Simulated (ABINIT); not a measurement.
CaH2O2 (C2), treated twice.

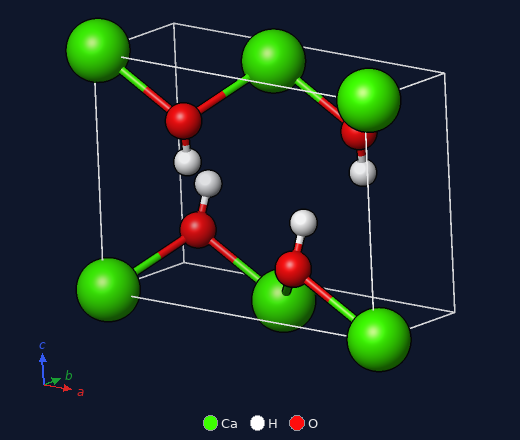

The structure (calcium green, hydrogen white, oxygen red). Some periodic images of atoms are drawn too.

Symmetry: C2, No. 5, monoclinic system. Conventional cell: a = 6.317 Å, b = 3.591 Å, c = 5.011 Å, α = 90.00°, β = 97.25°, γ = 90.00°. Nearest to Ca lie 6 O at 2.38 to 2.39 Å. Nearest to H lie 1 O at 0.98 Å. O has 2 H at 0.98 to 2.33 Å and 3 Ca at 2.38 to 2.39 Å nearest. Farther neighbours and most contacts between anions are not listed.

```cif
data_structure
_symmetry_space_group_name_H-M 'P 1'
_symmetry_Int_Tables_number 1
_cell_length_a 3.6333
_cell_length_b 3.6333
_cell_length_c 5.0112
_cell_angle_alpha 96.300
_cell_angle_beta 96.300
_cell_angle_gamma 59.240
_cell_volume 56.39
loop_
_atom_site_label
_atom_site_type_symbol
_atom_site_fract_x
_atom_site_fract_y
_atom_site_fract_z
_atom_site_occupancy
Ca1 Ca 0.94503 0.05496 0.00000 1
H2 H 0.14691 0.43086 0.58347 1
H3 H 0.56913 0.85309 0.41653 1
O4 O 0.25406 0.36124 0.76970 1
O5 O 0.63876 0.74594 0.23030 1
```

The cell and positions are those that the Materials Project relaxed with its own functionals (PBE, PBE+U or r2SCAN), kept fixed.

The first (ABINIT, G0W0 on LDA, norm-conserving files, 4×4×2 mesh, 49 bands, screening to 106.1 eV, Godby-Needs plasmon pole) moved the gap on the mesh from 3.93 eV to 6.56 eV.

**Question.** What gap does the second give (ABINIT, evGW on LDA, norm-conserving files, 4×4×2 mesh, 49 bands, screening to 106.1 eV, Godby-Needs plasmon pole, carried to self-consistency)?

7.72 eV, that is +1.16 eV from the first. Updating W too weakens the screening and widens the gap further.

The 4×4×2 mesh is coarse for this cell, which bears on the long-range parts of exchange and screening.

In the updated screening the q = 0 part is built from Kohn-Sham bands under a rigid shift, the other q from the quasiparticle levels.

Measured cost of this study's runs, whether or not they are used above (ABINIT, LDA, CaH2O2, 5 atoms, cutoff 36 Ha), all on 4 MPI ranks of Arm Neoverse V1, shared host:

| run | k-mesh | bands | screening cutoff | frequencies | runs | wall time |
| --- | --- | --- | --- | --- | --- | --- |
| SCF | 6×6×4 | – | – | – | 1 | 38 s |
| states at fixed density | 4×4×2 | 53 | – | – | 1 | 19 s |
| screening | 4×4×2 | 49 | 3.9 Ha | plasmon pole | 1 | 19 s |
| G0W0 self-energy | 4×4×2 | 49 | 3.9 Ha | plasmon pole | 1 | 4.5 s |
| screening, one cycle | 4×4×2 | 49 | 3.9 Ha | plasmon pole | 8 | 6.4 to 16 s each |
| evGW self-energy, one cycle | 4×4×2 | 49 | 3.9 Ha | plasmon pole | 4 | 55 s each |

Each time is that of one step. Some steps read the files of earlier runs, which need not all be listed here.

[Paths, hosts, dates, memory and timing lines, banners, echoed tables and standing remarks are left out of the program output.]

[Logs are printed without paths, hosts, clocks, repeated set-up lines and the standing remarks that a program may print on its own settings, such as how far it seeks lower states.]

[Runs of the session that timed out or met a known fault of the program may be left out.]

[Hosts, paths, dates, database ids (printed as entryN), source tags and the programs' standing remarks are cut or masked in the printed files.]

[G0W0 gaps are taken among the corrected bands and points alone; a level outside them can change the order at an edge.]

[Where the unnamed code stands beside ABINIT at settings called matched, ABINIT's density can come from a denser mesh and the files from another edition; pairs whose starting gaps differed by over 0.03 eV were left out, so agreement reads better than it is.]
